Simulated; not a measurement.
# GaLi (singlet): correlated methods under varied settings

What do other methods and options give for GaLi (singlet) at this geometry, and how long do they take?

Computed with an electronic-structure code, Gaussian basis. Level: the settings change from run to run.

17 further runs of the same task are left out: 3 for a known fault of the program, 8 that didn't finish, 6 set aside as unsound or not needed.

## Step 1: What is computed

The geometry is a PBE0/def2-TZVP stationary point (not a proven minimum). No spin-orbit coupling is included. The filled d shell of Ga may be among the frozen orbitals whatever the setting's name suggests; the logs give the count.

2 atoms, charge 0, spin multiplicity 1.

Atoms are counted from 1 here; the program's logs count them from 0.

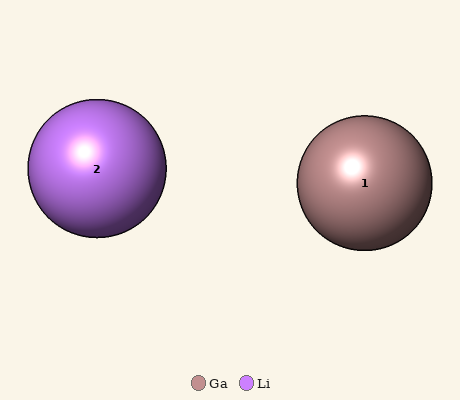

The geometry (gallium pink, lithium purple); atoms are numbered from 1 in the order of the file.

As a file:

```csv
atom,x (Å),y (Å),z (Å)
Ga1,0.0000,0.0000,0.0000
Li2,0.0000,0.0000,2.8760
```

## Step 2: CCSDT on UHF/def2-mTZVP

Contents of in.yaml:

```yaml
crystal:
  periodic: [false, false, false]
  atoms:
    - {symbol: Ga, position_ang: [0.000000, 0.000000, 0.000000]}
    - {symbol: Li, position_ang: [0.000000, 0.000000, 2.876000]}
basis:
  gaussian: {orbitals: def2-mTZVP}
magnetization: {spin_polarized: true, initial_magnetization: 0}
hamiltonian: {pseudopotentials: {relativity: none}}
correlation: {method: ccsdt, electrons: outside_noble_gas}
accuracy: high
```

Run with:

```sh
dft run in.yaml --threads 1 --pin off --events-out ev --progress --plain --max-ram 2393MiB
```

What it wrote, shortened:

```text
Functional definition: HF
  name "HF"
  cite "Fock, Z. Phys. 61, 126 (1930) doi:10.1007/BF01340294"
  parent pbe
[...]
688 factors; integrals over basis functions are off by at most 4.1e-9 eV
[...]
mean field -52536.03183811 eV, -1930.6635598492 hartree, gradient 2.8e-8 eV, S^2 0.719616; 29 other end points of the search recorded, 0 dependent functions left out
determinant -52536.03183811 eV, -1930.6635598492 hartree, with singles and doubles -52537.67004436 eV, -1930.7237628183 hartree
determinant -52536.03015955 eV, -1930.6634981632 hartree, with singles and doubles -52537.67113293 eV, -1930.7238028226 hartree
determinant -52535.98397490 eV, -1930.6618009087 hartree, with singles and doubles -52537.69621366 eV, -1930.7247245224 hartree
determinant -52535.77364235 eV, -1930.6540713299 hartree, with singles and doubles -52537.22100368 eV, -1930.7072608777 hartree
determinant -52534.52825531 eV, -1930.6083042004 hartree, with singles and doubles -52536.35715420 eV, -1930.6755149949 hartree
determinant -52534.49147175 eV, -1930.6069524296 hartree, with singles and doubles -52536.06057235 eV, -1930.6646158130 hartree
determinant -52534.18969813 eV, -1930.5958624536 hartree, with singles and doubles -52535.66699406 eV, -1930.6501520776 hartree
determinant -52533.64105869 eV, -1930.5757003261 hartree, with singles and doubles -52535.45575003 eV, -1930.6423890027 hartree
determinant -52536.03183811 eV, -1930.6635598492 hartree, with singles and doubles -52537.72635622 eV, -1930.7258322410 hartree
determinant -52536.03015955 eV, -1930.6634981632 hartree, with singles and doubles -52537.72785968 eV, -1930.7258874923 hartree
determinant -52535.98397490 eV, -1930.6618009087 hartree, with singles and doubles -52537.72481261 eV, -1930.7257755144 hartree
determinant -52535.77364235 eV, -1930.6540713299 hartree, with singles and doubles -52537.23070459 eV, -1930.7076173798 hartree
15 core orbitals not correlated: weight in the atoms' cores, before any rotation towards them, 1.000 or more for the frozen orbitals, at most 0.000 for the correlated occupied ones
reference -52536.03015955 eV, -1930.6634981632 hartree; 2, 2 occupied and 27, 27 virtual orbitals, 688 factors
second order -1.08137138 eV of doubles, -0.00000000 eV of singles
cycle   1  -1.37321805 eV  change   -2.9e-1 eV  update   7.6e-2
[...]
cycle  44  -1.77608567 eV  change  -2.4e-10 eV  update  2.0e-10
Total energy: -52537.80624521 eV, -1930.7287681075 hartree
```

Wall time 18 s (1 thread of Arm Neoverse V1, shared host).

From the report: ⟨S²⟩ of the determinant 0.711 (pure singlet: 0.00); correlation -1.7761 eV; T1 0.216; largest double amplitude 0.16. The determinant is far from a pure spin state, so its energy mixes those of several spin states (harmless only where they are near-degenerate, as at dissociation).

## Step 3: CISD/cc-pVDZ

Contents of in.yaml:

```yaml
crystal:
  periodic: [false, false, false]
  atoms:
    - {symbol: Ga, position_ang: [0.000000, 0.000000, 0.000000]}
    - {symbol: Li, position_ang: [0.000000, 0.000000, 2.876000]}
basis:
  gaussian: {orbitals: cc-pVDZ}
hamiltonian: {pseudopotentials: {relativity: scalar}}
correlation: {active_space: {ras: {orbitals: [17, 0, 24], electrons: 34, max_holes: 2, max_particles: 2}, fixed_orbitals: true}}
```

The command is unchanged.

What it wrote:

```text
Functional definition: HF
  name "HF"
  cite "Fock, Z. Phys. 61, 126 (1930) doi:10.1007/BF01340294"
  parent pbe
  exchange = exact_x
  correlation = 0
454 factors; integrals over basis functions are off by at most 5.5e-4 eV
mean field evaluation 1: about -52943.5156 eV, gradient 5.4e0 eV
mean field evaluation 2: about -52943.5245 eV, gradient 5.5e0 eV
mean field evaluation 4: about -52944.2095 eV, gradient 1.1e0 eV
mean field evaluation 8: about -52944.2332 eV, gradient 3.9e-2 eV
mean field evaluation 16: about -52917.7619 eV, gradient 2.9e1 eV
mean field evaluation 32: about -52928.2205 eV, gradient 5.7e0 eV
mean field evaluation 64: about -52934.8033 eV, gradient 1.3e1 eV
mean field evaluation 96: about -52939.8196 eV, gradient 1.7e1 eV
mean field -52944.23327637 eV, -1945.6646860164 hartree, gradient 9.9e-7 eV, S^2 0.000000; 5 other end points of the search recorded, 0 dependent functions left out
reference -52944.23327637 eV, -1945.6646860164 hartree; 17, 17 occupied and 24, 24 virtual orbitals, 454 factors
state -52946.72787580 eV, -1945.7563608546 hartree
Total energy: -52946.72787580 eV, -1945.7563608546 hartree
Relativity: scalar
```

It took 15 s on 1 thread of Arm Neoverse V1, shared host.

From the report: 63,869 determinants.

## Step 4: NEVPT2(2,8)/cc-pVDZ

Contents of in.yaml:

```yaml
crystal:
  periodic: [false, false, false]
  atoms:
    - {symbol: Ga, position_ang: [0.000000, 0.000000, 0.000000]}
    - {symbol: Li, position_ang: [0.000000, 0.000000, 2.876000]}
basis:
  gaussian: {orbitals: cc-pVDZ}
correlation: {method: sc_nevpt2, electrons: valence, active_space: {window: {electrons: 2, orbitals: 8}, states: [{multiplicity: 1, weights: [1, 0.5]}, {multiplicity: 3, weights: [1]}]}}
```

Launched as before.

What it wrote, shortened:

```text
Functional definition: HF
  name "HF"
  cite "Fock, Z. Phys. 61, 126 (1930) doi:10.1007/BF01340294"
  parent pbe
[...]
760 factors; integrals over basis functions are off by at most 2.4e-7 eV
[...]
mean field -52535.01735993 eV, -1930.6262784637 hartree, gradient 2.6e-6 eV, S^2 0.000000; 5 other end points of the search recorded, 0 dependent functions left out; unrestricted orbitals would lower it
reference -52535.01735993 eV, -1930.6262784637 hartree; 17, 17 occupied and 24, 24 virtual orbitals, 760 factors
state -52535.67310898 eV, -1930.6503767968 hartree
state -52534.70143450 eV, -1930.6146684182 hartree
state -52535.67310898 eV, -1930.6503767968 hartree; corrected -52537.17709696 eV, -1930.7056473358 hartree
state -52534.70143450 eV, -1930.6146684182 hartree; corrected -52536.30675858 eV, -1930.6736629899 hartree
state -52535.33187635 eV, -1930.6378367288 hartree
state -52535.33187635 eV, -1930.6378367288 hartree; corrected -52536.90814263 eV, -1930.6957634462 hartree
Total energy: -52536.89544755 eV, -1930.6952969108 hartree
```

Wall time 7 s (1 thread of Arm Neoverse V1, shared host).

From the report: 32 determinants; active occupations (of the averaged states) 1.30, 0.59, 0.06, 0.02, 0.02, 0.01, 0.00, 0.00.

## Step 5: CCSD on RHF/pcseg-2

Contents of in.yaml:

```yaml
crystal:
  periodic: [false, false, false]
  atoms:
    - {symbol: Ga, position_ang: [0.000000, 0.000000, 0.000000]}
    - {symbol: Li, position_ang: [0.000000, 0.000000, 2.876000]}
basis:
  gaussian: {orbitals: pcseg-2}
magnetization: {spin_polarized: false}
correlation: {method: ccsd, electrons: valence, diis_vectors: 1}
output: {forces: true}
```

Launched as before.

What it wrote, shortened:

```text
Functional definition: HF
  name "HF"
  cite "Fock, Z. Phys. 61, 126 (1930) doi:10.1007/BF01340294"
  parent pbe
[...]
452 factors; integrals over basis functions are off by at most 1.4e-3 eV
[...]
mean field -52536.08641855 eV, -1930.6655656433 hartree, gradient 8.5e-6 eV, S^2 0.000000; 4 other end points of the search recorded, 0 dependent functions left out; unrestricted orbitals would lower it
determinant -52536.08641855 eV, -1930.6655656433 hartree, with singles and doubles -52540.35604352 eV, -1930.8224714668 hartree
determinant -52534.22111037 eV, -1930.5970168320 hartree, with singles and doubles -52538.40384390 eV, -1930.7507294542 hartree
9 core orbitals not correlated: weight in the atoms' cores, before any rotation towards them, 1.000 or more for the frozen orbitals, at most 0.000 for the correlated occupied ones
reference -52536.08641855 eV, -1930.6655656433 hartree; 8, 8 occupied and 41, 41 virtual orbitals, 452 factors
second order -3.73204726 eV of doubles, -0.00000000 eV of singles
cycle   1  -4.26871302 eV  change    9.1e-4 eV  update   1.9e-3
[...]
cycle  22  -4.26955847 eV  change   -8.7e-8 eV  update   7.1e-7
[...]
Total energy: -52540.35597702 eV, -1930.8224690232 hartree
Atom 0 at     0.000000     0.000000     0.000000 Å, force     0.000000    -0.000000     0.124608 eV/Å
Atom 1 at     0.000000     0.000000     2.876000 Å, force    -0.000000     0.000000    -0.124608 eV/Å
Dipole moment:    -0.000000     0.000000     0.549891 e Å
```

Run time: 3.8 s. Hardware: 1 thread of Arm Neoverse V1, shared host.

From the report: correlation -4.2696 eV; T1 0.014; largest double amplitude 0.12.

## Step 6: CCSDT(Q) on UHF/x2c-TZVPPall

Contents of in.yaml:

```yaml
crystal:
  periodic: [false, false, false]
  atoms:
    - {symbol: Ga, position_ang: [0.000000, 0.000000, 0.000000]}
    - {symbol: Li, position_ang: [0.000000, 0.000000, 2.876000]}
basis:
  gaussian: {orbitals: x2c-TZVPPall}
magnetization: {spin_polarized: true, initial_magnetization: 0}
correlation: {method: ccsdt_q, electrons: outside_noble_gas}
accuracy: high
scf: {lower_state_search: off}
```

Launched as before.

What it wrote, shortened:

```text
Functional definition: HF
  name "HF"
  cite "Fock, Z. Phys. 61, 126 (1930) doi:10.1007/BF01340294"
  parent pbe
[...]
907 factors; integrals over basis functions are off by at most 4.7e-9 eV
[...]
mean field -53051.68113852 eV, -1949.6133221196 hartree, gradient 1.3e-8 eV, S^2 0.000000; 0 other end points of the search recorded, 0 dependent functions left out
15 core orbitals not correlated: weight in the atoms' cores, before any rotation towards them, 1.000 or more for the frozen orbitals, at most 0.000 for the correlated occupied ones
reference -53051.68113852 eV, -1949.6133221196 hartree; 2, 2 occupied and 50, 50 virtual orbitals, 907 factors
second order -1.54818951 eV of doubles, -0.00000000 eV of singles
cycle   1  -1.86582950 eV  change   -3.2e-1 eV  update   8.0e-2
[...]
cycle  28  -2.16622093 eV  change   3.3e-11 eV  update  3.8e-10
perturbative correction -0.00578232 eV, -0.0002124962 hartree
Total energy: -53053.85314177 eV, -1949.6931417667 hartree
Relativity: scalar
Checks for a lower state left out: stability, starts, cluster_reference, orbital_swaps, neighbouring_geometries, increment
```

Run time: 21 s. Hardware: 1 thread of Arm Neoverse V1, shared host; peak memory 0.33 GiB.

From the report: ⟨S²⟩ of the determinant 0.000 (pure singlet: 0.00); correlation -2.1720 eV; T1 0.020; largest double amplitude 0.16.

## Step 7: CCSDT(Q)/B on RHF/x2c-TZVPPall

Contents of in.yaml:

```yaml
crystal:
  periodic: [false, false, false]
  atoms:
    - {symbol: Ga, position_ang: [0.000000, 0.000000, 0.000000]}
    - {symbol: Li, position_ang: [0.000000, 0.000000, 2.876000]}
basis:
  gaussian: {orbitals: x2c-TZVPPall}
magnetization: {spin_polarized: false}
correlation: {method: ccsdt_q_b, electrons: outside_noble_gas}
output: {forces: true}
```

The command is unchanged.

What it wrote, shortened:

```text
Functional definition: HF
  name "HF"
  cite "Fock, Z. Phys. 61, 126 (1930) doi:10.1007/BF01340294"
  parent pbe
[...]
804 factors; integrals over basis functions are off by at most 1.7e-7 eV
[...]
mean field -53051.68113852 eV, -1949.6133221194 hartree, gradient 2.5e-6 eV, S^2 0.000000; 1 other end points of the search recorded, 0 dependent functions left out; unrestricted orbitals would lower it
determinant -53051.68113852 eV, -1949.6133221194 hartree, with singles and doubles -53053.81181361 eV, -1949.6916229850 hartree
determinant -53049.70417500 eV, -1949.5406700504 hartree, with singles and doubles -53051.75945356 eV, -1949.6162001443 hartree
15 core orbitals not correlated: weight in the atoms' cores, before any rotation towards them, 1.000 or more for the frozen orbitals, at most 0.000 for the correlated occupied ones
reference -53051.68113852 eV, -1949.6133221194 hartree; 2, 2 occupied and 50, 50 virtual orbitals, 804 factors
second order -1.54818950 eV of doubles, -0.00000000 eV of singles
cycle   1  -1.86582953 eV  change   -3.2e-1 eV  update   8.0e-2
[...]
cycle  19  -2.16622112 eV  change   -1.2e-7 eV  update   1.0e-7
perturbative correction -0.00581525 eV, -0.0002137064 hartree
[...]
Total energy: -53053.85317488 eV, -1949.6931429835 hartree
Relativity: scalar
Atom 0 at     0.000000     0.000000     0.000000 Å, force     0.000000     0.000000    -0.010021 eV/Å
Atom 1 at     0.000000     0.000000     2.876000 Å, force    -0.000000    -0.000000     0.010021 eV/Å
Dipole moment:     0.000000     0.000000     0.408917 e Å
```

It took 31 s on 1 thread of Arm Neoverse V1, shared host; peak memory 0.8 GiB.

From the report: correlation -2.1720 eV; T1 0.020; largest double amplitude 0.16.

## Step 8: All runs side by side

```
                                       level         correlated  functions  energy (eV)   time
                     CCSDT on UHF/def2-mTZVP  outside noble gas         44  -52537.8062   18 s
               CISD/cc-pVDZ (relativity set)                all         41  -52946.7279   15 s
NEVPT2(2,8)/cc-pVDZ (mean of several states)            valence         41  -52536.8954    7 s
                         CCSD on RHF/pcseg-2            valence         58  -52540.3560  3.8 s
                CCSDT(Q) on UHF/x2c-TZVPPall  outside noble gas         67  -53053.8531   21 s
              CCSDT(Q)/B on RHF/x2c-TZVPPall  outside noble gas         67  -53053.8532   31 s
```

## Step 9: Summary of results

| quantity | value |
| --- | --- |
| runs | 6 |
| quickest | CCSD on RHF/pcseg-2, 3.8 s |
| slowest | CCSDT(Q)/B on RHF/x2c-TZVPPall, 31 s |

What this shows: Total energies in different bases, with other cores or another treatment of relativity can't be set against each other. CCSDT(Q)/B on RHF/x2c-TZVPPall took 8 times as long as CCSD on RHF/pcseg-2; the jobs differ in more than the method.
